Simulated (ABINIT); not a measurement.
## Bi: positron calculation (part 1 of 2)

- system: Bi (1 atom in the cell)
- method: Kohn-Sham DFT of a periodic cell, PBEsol, JTH PAW PBE v2.0, no spin polarisation (ABINIT 10.8.3)

The structure derives from a Materials Project entry.

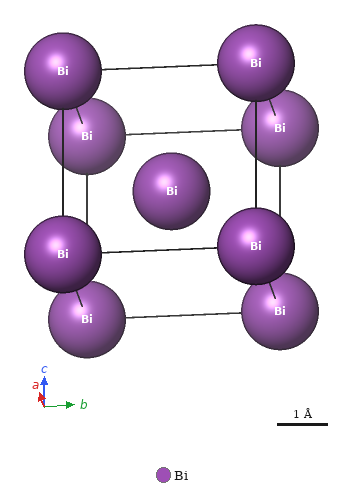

**Figure 1.** The structure (spheres-only view of the cell 2 times as large as that of the calculation, set on its symmetry axes, seen at an oblique angle). An atom can appear more than once, as a periodic image.

Input
```
# Datasets
ndtset 2

# Pseudopotentials
pp_dirpath "./"
pseudos "Bi.GGA_PBE-JTH.xml"

# Structure
acell 3*1.0
rprim
    -3.7443610401     3.7443610401     3.7443610401
     3.7443610401    -3.7443610401     3.7443610401
     3.7443610401     3.7443610401    -3.7443610401
ntypat 1
znucl 83
natom 1
typat 1
xred
            0.0            0.0            0.0

# Plane-wave basis
ecut 19.0
pawecutdg 38.0

# Exchange and correlation
ixc -116133

# SCF cycle
nstep 80

# Output
iomode 3
prteig 0
prtebands 0
prtwf 0

# Dataset 1: electrons
kptopt1 1
ngkpt1 6 6 6
nshiftk1 1
shiftk1 0.0 0.0 0.0
nband1 12
occopt1 6
tsmear1 0.00499791
tolvrs1 1.0e-10
prtden1 1

# Dataset 2: positron in the electrons' density
positron2 1
ixcpositron2 1
getden2 1
kptopt2 0
nkpt2 1
kpt2 0.0 0.0 0.0
nband2 1
occopt2 2
occ2 1.0
posocc2 1.0
toldfe2 1.0e-7
nline2 10
nnsclo2 2
optforces2 0
optstress2 0
prtden2 0
```

Hardware: 1 thread of Intel Xeon (Granite Rapids), 16 GiB of memory available, shared host.

Run as:
```bash
abinit run.abi > log 2>&1
```

The program's output
```
.Version 10.8.3 of ABINIT
 DATASET    1 : space group Im -3 m (#229); Bravais cI (body-center cubic)
================================================================================
 Values of the parameters that define the memory need for DATASET  1.
     intxc =       0    ionmov =       0      iscf =      17    lmnmax =      18
     lnmax =       6     mgfft =      27  mpssoang =       3    mqgrid =    3001
     natom =       1  nloc_mem =       2    nspden =       1   nspinor =       1
    nsppol =       1      nsym =      48    n1xccc =       1    ntypat =       1
    occopt =       6   xclevel =       2
       mpw =         847          nfft =       19683          nkpt =          16
 PAW method is used; the additional fine FFT grid is defined by:
   mgfftf=        36    nfftf =     46656
================================================================================
================================================================================

 DATASET    2 : space group Im -3 m (#229); Bravais cI (body-center cubic)
================================================================================
 Values of the parameters that define the memory need for DATASET  2.
     intxc =       0    ionmov =       0      iscf =      17    lmnmax =      18
     lnmax =       6     mgfft =      27  mpssoang =       3    mqgrid =    3001
     natom =       1  nloc_mem =       2    nspden =       1   nspinor =       1
    nsppol =       1      nsym =      48    n1xccc =       1    ntypat =       1
    occopt =       2   xclevel =       2
       mpw =         396          nfft =       19683          nkpt =           1
 PAW method is used; the additional fine FFT grid is defined by:
   mgfftf=        36    nfftf =     46656
================================================================================
================================================================================

--------------------------------------------------------------------------------
------------- Echo of variables that govern the present computation ------------
--------------------------------------------------------------------------------
 -outvars: echo values of preprocessed input variables --------
            acell      1.0000000000E+00  1.0000000000E+00  1.0000000000E+00 Bohr
              amu      2.08980370E+02
             ecut      1.90000000E+01 Hartree
           getden1          0
           getden2          1
              ixc     -116133
           jdtset        1    2
           kptopt1          1
           kptopt2          0
         kptrlatt        6    0    0      0    6    0      0    0    6
          kptrlen1     3.89125414E+01
          kptrlen2     3.00000000E+01
            natom           1
            nband1         12
            nband2          1
           ndtset           2
            ngfft          27      27      27
          ngfftdg          36      36      36
             nkpt1         16
             nkpt2          1
            nline1          4
            nline2         10
           nnsclo1          0
           nnsclo2          2
            nstep          80
             nsym          48
           ntypat           1
           occopt1          6
           occopt2          2
        optforces1          2
        optforces2          0
        optstress1          1
        optstress2          0
        pawecutdg      3.80000000E+01 Hartree
         positron1          0
         positron2          1
           prtden1          1
           prtden2          0
        prtebands           0
           prteig           0
            prtwf           0
            rprim     -3.7443610401E+00  3.7443610401E+00  3.7443610401E+00
                       3.7443610401E+00 -3.7443610401E+00  3.7443610401E+00
                       3.7443610401E+00  3.7443610401E+00 -3.7443610401E+00
           shiftk1     0.00000000E+00  0.00000000E+00  0.00000000E+00
           shiftk2     5.00000000E-01  5.00000000E-01  5.00000000E-01
          spgroup         229
           toldfe1     0.00000000E+00 Hartree
           toldfe2     1.00000000E-07 Hartree
           tolvrs1     1.00000000E-10
           tolvrs2     0.00000000E+00
           tsmear1     4.99791000E-03 Hartree
           tsmear2     1.00000000E-02 Hartree
            typat      1
           useylm           1
            znucl       83.00000

================================================================================

 chkinp: Checking input parameters for consistency, jdtset=   1.

 chkinp: Checking input parameters for consistency, jdtset=   2.

================================================================================
== DATASET  1 ==================================================================

--- !DatasetInfo
iteration_state: {dtset: 1, }
dimensions: {natom: 1, nkpt: 16, mband: 12, nsppol: 1, nspinor: 1, nspden: 1, mpw: 847, }
cutoff_energies: {ecut:  19.0, pawecutdg:  38.0, }
electrons: {nelect:   1.50000000E+01, charge:   0.00000000E+00, occopt:   6.00000000E+00, tsmear:   4.99791000E-03, }
meta: {optdriver: 0, ionmov: 0, optcell: 0, iscf: 17, paral_kgb: 0, }
...

 Real(R)+Recip(G) space primitive vectors, cartesian coordinates (Bohr,Bohr^-1):
 R(1)= -3.7443610  3.7443610  3.7443610  G(1)=  0.0000000  0.1335341  0.1335341
 R(2)=  3.7443610 -3.7443610  3.7443610  G(2)=  0.1335341  0.0000000  0.1335341
 R(3)=  3.7443610  3.7443610 -3.7443610  G(3)=  0.1335341  0.1335341  0.0000000
 Unit cell volume ucvol=  2.0998736E+02 bohr^3
 Angles (23,13,12)=  1.09471221E+02  1.09471221E+02  1.09471221E+02 degrees

 Coarse grid specifications (used for wave-functions):

 getcut: wavevector=  0.0000  0.0000  0.0000  ngfft=  27  27  27
         ecut(hartree)=     19.000   => boxcut(ratio)=   2.04614

 Fine grid specifications (used for densities):

 getcut: wavevector=  0.0000  0.0000  0.0000  ngfft=  36  36  36
         ecut(hartree)=     38.000   => boxcut(ratio)=   2.00036

--- Pseudopotential description ------------------------------------------------
- pspini: atom type   1  psp file is ./Bi.GGA_PBE-JTH.xml
 Pseudopotential format is: paw10
 basis_size (lnmax)=  6 (lmn_size= 18), orbitals=   0   0   1   1   2   2
 Spheres core radius: rc_sph= 2.41230754
 Shapefunction is BESSEL type: shapef(r,l)=aa(1,l)*jl(q(1,l)*r)+aa(2,l)*jl(q(2,l)*r)
 Radius for shape functions =  2.20555141
 Compensation charge density is not taken into account in XC energy/potential

   4.19464370E+02                                ecore*ucvol(ha*bohr**3)
--------------------------------------------------------------------------------

================================================================================

--- !BeginCycle
iteration_state: {dtset: 1, }
solver: {iscf: 17, nstep: 80, nline: 4, wfoptalg: 10, }
tolerances: {tolvrs: 1.00E-10, }
...

     iter   Etot(hartree)      deltaE(h)  residm     nres2
 ETOT  1  -71.306779938198    -7.131E+01 2.067E+00 4.996E-01
 ETOT  2  -72.185726113491    -8.789E-01 2.051E-01 2.393E-01
 ETOT  3  -72.187406847514    -1.681E-03 2.749E-02 5.511E-02
 ETOT  4  -72.187497316156    -9.047E-05 1.602E-02 6.402E-03
 ETOT  5  -72.187522532482    -2.522E-05 4.373E-03 1.162E-04
 ETOT  6  -72.187524333600    -1.801E-06 3.691E-03 4.202E-06
 ETOT  7  -72.187524513488    -1.799E-07 5.673E-04 7.492E-07
 ETOT  8  -72.187524522193    -8.705E-09 2.917E-04 3.338E-07
 ETOT  9  -72.187524525084    -2.891E-09 5.227E-05 2.332E-07
 ETOT 10  -72.187524523410     1.674E-09 9.570E-05 2.182E-08
 ETOT 11  -72.187524523411    -1.080E-12 2.178E-05 1.335E-08
 ETOT 12  -72.187524523344     6.672E-11 5.005E-05 2.533E-09
 ETOT 13  -72.187524523330     1.469E-11 1.021E-05 4.368E-10
 ETOT 14  -72.187524523325     4.903E-12 2.597E-05 1.907E-11

 At SCF step   14       nres2   =  1.91E-11 < tolvrs=  1.00E-10 =>converged.

 Cartesian components of stress tensor (hartree/bohr^3)
  sigma(1 1)=  9.55050125E-05  sigma(3 2)=  0.00000000E+00
  sigma(2 2)=  9.55050125E-05  sigma(3 1)=  0.00000000E+00
  sigma(3 3)=  9.55050125E-05  sigma(2 1)=  0.00000000E+00

--- !ResultsGS
iteration_state: {dtset: 1, }
comment   : Summary of ground state results
lattice_vectors:
- [ -3.7443610,   3.7443610,   3.7443610, ]
- [  3.7443610,  -3.7443610,   3.7443610, ]
- [  3.7443610,   3.7443610,  -3.7443610, ]
lattice_lengths: [   6.48542,    6.48542,    6.48542, ]
lattice_angles: [109.471, 109.471, 109.471, ] # degrees, (23, 13, 12)
lattice_volume:   2.0998736E+02
convergence: {deltae:  4.903E-12, res2:  1.907E-11, residm:  2.597E-05, diffor: null, }
etotal    :  -7.21875245E+01
entropy   :   0.00000000E+00
fermie    :   2.71788087E-01
cartesian_stress_tensor: # hartree/bohr^3
- [  9.55050125E-05,   0.00000000E+00,   0.00000000E+00, ]
- [  0.00000000E+00,   9.55050125E-05,   0.00000000E+00, ]
- [  0.00000000E+00,   0.00000000E+00,   9.55050125E-05, ]
pressure_GPa:  -2.8099E+00
xred      :
- [  0.0000E+00,   0.0000E+00,   0.0000E+00, Bi]
cartesian_forces: # hartree/bohr
- [ -0.00000000E+00,  -0.00000000E+00,  -0.00000000E+00, ]
force_length_stats: {min:   0.00000000E+00, max:   0.00000000E+00, mean:   0.00000000E+00, }
...

 Integrated electronic density in atomic spheres:
 ------------------------------------------------
 Atom  Sphere_radius  Integrated_density
    1        2.41231         12.13253099

================================================================================

 ----iterations are completed or convergence reached----

 Mean square residual over all n,k,spin=   18.093E-08; max=  25.969E-06
 reduced coordinates (array xred) for    1 atoms
       0.000000000000      0.000000000000      0.000000000000
 rms dE/dt=  0.0000E+00; max dE/dt=  0.0000E+00; dE/dt below (all hartree)
    1       0.000000000000      0.000000000000      0.000000000000

 cartesian coordinates (angstrom) at end:
    1      0.00000000000000     0.00000000000000     0.00000000000000

 cartesian forces (hartree/bohr) at end:
    1     -0.00000000000000    -0.00000000000000    -0.00000000000000
 frms,max,avg= 0.0000000E+00 0.0000000E+00   0.000E+00  0.000E+00  0.000E+00 h/b
```
